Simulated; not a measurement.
# Energy of LiNbO₃ along a strain of the cell

System: LiNbO₃ (R3c, 10 atoms in the cell).
Method: DFT LDA, scalar-relativistic, plane waves, PAW, PAW set soft_1, no spin polarisation.

The 5 runs differ only in the geometry, by a strain of the cell at fixed fractional positions. Against run 3, the strain is εxx = −0.19 η, εyy = −0.19 η and εzz = η. The structure derives from an entry of the Crystallography Open Database.

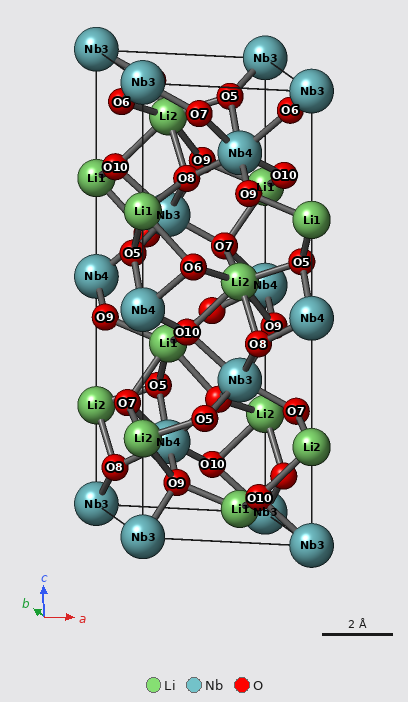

Figure 1. The structure of run 3 (ball-and-stick view of the cell 3 times as large as that of the calculation, set on its symmetry axes, seen slightly off an axis; atoms are numbered from 1 in the order of the input).

**Input of run 3**
```yaml
crystal:
  lattice:
    - [2.5194138946, 1.4545842903, 4.4655771477]
    - [-2.5194138946, 1.4545842903, 4.4655771477]
    - [0.0, -2.9091685805, 4.4655771477]
  atoms:
    - { symbol: Li, position: [0.2820532489, 0.2820532489, 0.2820532489] }
    - { symbol: Li, position: [0.7820532489, 0.7820532489, 0.7820532489] }
    - { symbol: Nb, position: [0.998542538, 0.998542538, 0.998542538] }
    - { symbol: Nb, position: [0.498542538, 0.498542538, 0.498542538] }
    - { symbol: O, position: [0.1062571809, 0.3667678423, 0.71804919] }
    - { symbol: O, position: [0.71804919, 0.1062571809, 0.3667678423] }
    - { symbol: O, position: [0.3667678423, 0.71804919, 0.1062571809] }
    - { symbol: O, position: [0.21804919, 0.8667678423, 0.6062571809] }
    - { symbol: O, position: [0.8667678423, 0.6062571809, 0.21804919] }
    - { symbol: O, position: [0.6062571809, 0.21804919, 0.8667678423] }
basis:
  ecutwfc: 520.0
kpoints:
  mp_grid: { grid: [6, 6, 6] }
hamiltonian:
  xc: lda
  pseudopotentials: { kind: paw, paw: { folder: soft_1 } }
scf:
  occupations: { method: gaussian, width: 0.05 }
output:
  forces: true
  stress: true
  eigenvalues: true
```

Command:
```bash
dft run input.yaml --threads 4 --pin off --max-ram 8192MiB --backend cpu --events-out ev --progress --plain --runs-dir out
```

Lattice vectors (Å) and fractional positions of run 3:
```
   2.519414    1.454584    4.465577
  -2.519414    1.454584    4.465577
   0.000000   -2.909169    4.465577
Li  0.282053  0.282053  0.282053
Li  0.782053  0.782053  0.782053
Nb  0.998543  0.998543  0.998543
Nb  0.498543  0.498543  0.498543
O   0.106257  0.366768  0.718049
O   0.718049  0.106257  0.366768
O   0.366768  0.718049  0.106257
O   0.218049  0.866768  0.606257
O   0.866768  0.606257  0.218049
O   0.606257  0.218049  0.866768
```

Run 4 differs from it as follows:
```diff
-    - [2.5194138946, 1.4545842903, 4.4655771477]
-    - [-2.5194138946, 1.4545842903, 4.4655771477]
-    - [0.0, -2.9091685805, 4.4655771477]
+    - [2.4930047853, 1.4393369839, 4.7114466436]
+    - [-2.4930047853, 1.4393369839, 4.7114466436]
+    - [0.0, -2.8786739677, 4.7114466436]
```

**Results, with one run withheld**

```tsv
run	strain parameter η (%)	free energy per atom, from the lowest run given (meV)	pressure (GPa)	gap on the mesh (eV)
1	−5.2588	42.28	15.69	3.70
2	−2.6592	15.77	11.61	3.71
3	0.0000	0.00	7.80	3.67
4	5.5045	?	?	?
5	8.3527	16.60	−2.39	3.34
```

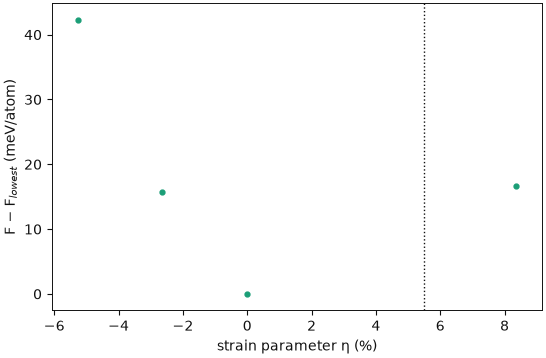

Figure 2. Free energy per atom of the runs given; the dotted line marks run 4.

Estimate the energy of run 4 from the others.

A quadratic polynomial in the coordinate, fitted to the 4 runs given, misses them by at most 0.32 meV per atom. With x = η − 0.1087, it reads F = −0.65509 − 4.0035 x + 0.7398 x² (meV per atom). At run 4 it gives −0.72 meV per atom, and the run itself gives 0.38. The fit has its minimum at η = 2.8145 %. So low a polynomial doesn't follow these energies more closely. The gap on the mesh lies between 3.34 eV (run 5) and 3.71 eV (run 2); run 4 has 3.48 eV. These are gaps of this functional on this mesh, which can miss the band edges; they aren't the measured gap.

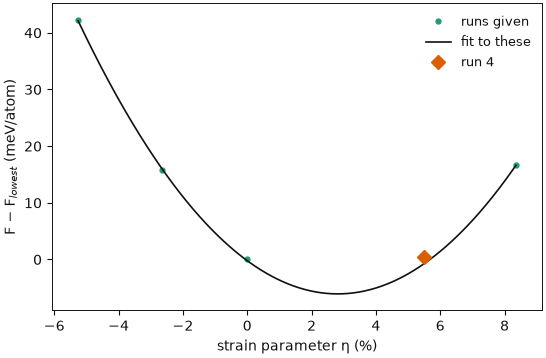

Figure 3. The fit and the withheld run.

**Output, shortened to warnings, some set-up lines, iterations and results (run 4)**
```
Warning: [file] the record states the generating functional pbe (its physics header spells it `PBE`), which answers neither for hamiltonian.xc's functional nor for the lda family's — results may be inconsistent (PPs are generated against a specific XC)
Warning: [file] the record states the generating functional pbe (its physics header spells it `PBE`), which answers neither for hamiltonian.xc's functional nor for the lda family's — results may be inconsistent (PPs are generated against a specific XC)
Warning: [file] the record states the generating functional pbe (its physics header spells it `PBE`), which answers neither for hamiltonian.xc's functional nor for the lda family's — results may be inconsistent (PPs are generated against a specific XC)
Basis set: ecut = 520 eV, 2729 PW (Γ)
Symmetry: 6 space group operations
k-points: 32 of 216 (time reversal used)
Initial density: superposition of atomic densities (chi_scale 0.1, normalization cell, long waves kept (reshape's long-wave potential 0.00 eV rms))
[...]
SCF iter   1: F=—  HF=-12633.238021 eV  |F-HF|=—  |Δ(HF+E_count)|=         —  Δρ=9.08e-2  dr2=8.30e0  ethr=3.10e-3  ⟨swp⟩=6.2  Hψ=5740  notcnv=0  defer=1
SCF iter   2: F=—  HF=-12631.691287 eV  |F-HF|=—  |Δ(HF+E_count)|=    1.55e0  Δρ=4.52e-2  dr2=8.73e-1  ethr=3.10e-3  ⟨swp⟩=2.4  Hψ=2661  notcnv=0  defer=125
SCF iter   3: F=—  HF=-12631.522824 eV  |F-HF|=—  |Δ(HF+E_count)|=   1.68e-1  Δρ=2.11e-2  dr2=2.45e-1  ethr=1.28e-3  ⟨swp⟩=3.0  Hψ=2236  notcnv=0  defer=125
SCF iter   4: F=—  HF=-12631.479091 eV  |F-HF|=—  |Δ(HF+E_count)|=   4.37e-2  Δρ=9.02e-3  dr2=4.40e-2  ethr=3.61e-4  ⟨swp⟩=2.0  Hψ=1496  notcnv=0  defer=125
SCF iter   5: F=—  HF=-12631.469944 eV  |F-HF|=—  |Δ(HF+E_count)|=   9.15e-3  Δρ=1.70e-3  dr2=2.03e-3  ethr=6.47e-5  ⟨swp⟩=3.0  Hψ=2566  notcnv=0  defer=93
SCF iter   6: F=—  HF=-12631.469556 eV  |F-HF|=—  |Δ(HF+E_count)|=   3.87e-4  Δρ=2.04e-4  dr2=3.26e-5  ethr=2.98e-6  ⟨swp⟩=2.0  Hψ=2307  notcnv=0  defer=93
SCF iter   7: F=—  HF=-12631.469710 eV  |F-HF|=—  |Δ(HF+E_count)|=   1.53e-4  Δρ=2.35e-5  dr2=5.31e-7  ethr=4.79e-8  ⟨swp⟩=2.9  Hψ=2420  notcnv=0  defer=93
SCF iter   8: F=-12631.469710 eV  HF=-12631.469710 eV  |F-HF|=3.91e-9  |Δ(HF+E_count)|=   1.53e-8  Δρ=4.44e-6  dr2=2.18e-8  ethr=1.47e-10  ⟨swp⟩=11.0  Hψ=5949  notcnv=0
SCF 1 converged in 8 iterations: F = -12631.469710 eV  dr2 = 2.18e-8
SCF converged after 8 iterations
Free energy (F): -12631.469710 eV
Harris-Foulkes:  -12631.469710 eV  (|F-HF|=3.91e-9)
Internal energy: -12631.469710 eV  (E = F + TS)
E sigma→0 (E₀):  -12631.469710 eV
Fermi energy:    9.246970 eV
--- Per-component energies (eV) ---
  E_band       = -500.260854
  E_kinetic    = 1791.653249
  E_local      = -4064.693200  (includes V_loc(G=0)·N_el)
  E_nonlocal   = 476.145299
  E_hartree    = 1402.367779
  E_xc         = -772.182582
  E_vxc        = -970.206086  (∫ρ·V_xc dr)
  E_paw        = -6898.354997  (= ΣΔE_a)
  E_vpaw       = -537.893796  (= ΣTr[D̂ρ^β])
  E_aug_tail   = 0.001527  (compensation charges beyond the density's cutoff)
  E_ewald      = -4567.839701
  E_core_change = 1.432916  (= ΣΔE_core)
  E_smearing   = -0.000000  (= −TS)
  E_closure    = 0.000000  (closes the sum)
  Σ components = -12631.469710   (vs F -12631.469710, Δ=0.00e0)
--- Forces (eV/Å), atoms counted from 1 ---
  atom   1  Li     0.00000000     0.00000000     0.06531901
  atom   2  Li     0.00000000     0.00000000     0.06531901
  atom   3  Nb     0.00000000    -0.00000000    -0.08459607
  atom   4  Nb    -0.00000000    -0.00000000    -0.08459607
  atom   5  O     -0.13059374     0.03700608     0.00643668
  atom   6  O      0.03324866    -0.13160054     0.00643668
  atom   7  O      0.09734508     0.09459446     0.00643668
  atom   8  O     -0.09734508     0.09459446     0.00643668
  atom   9  O      0.13059374     0.03700608     0.00643668
  atom  10  O     -0.03324866    -0.13160054     0.00643668
  max |Σ_I F_I| component: 6.60e-5 eV/Å
--- Stress (GPa, compression-positive) ---
        3.678064       0.000000      -0.000000
        0.000000       3.678064      -0.000000
       -0.000000      -0.000000      -4.944331
  P = ⅓ Tr σ = 0.8039 GPa (8.039 kbar)
```

Warnings of the run: the PAW datasets were made with another functional.

Run times: 5 timed runs behind this (LDA single point; inputs of 10 atoms) took 3.4 to 3.8 s of wall time each (median 3.5 s), on 4 threads of Arm Neoverse V2. The hosts were shared, and the program was a development build.
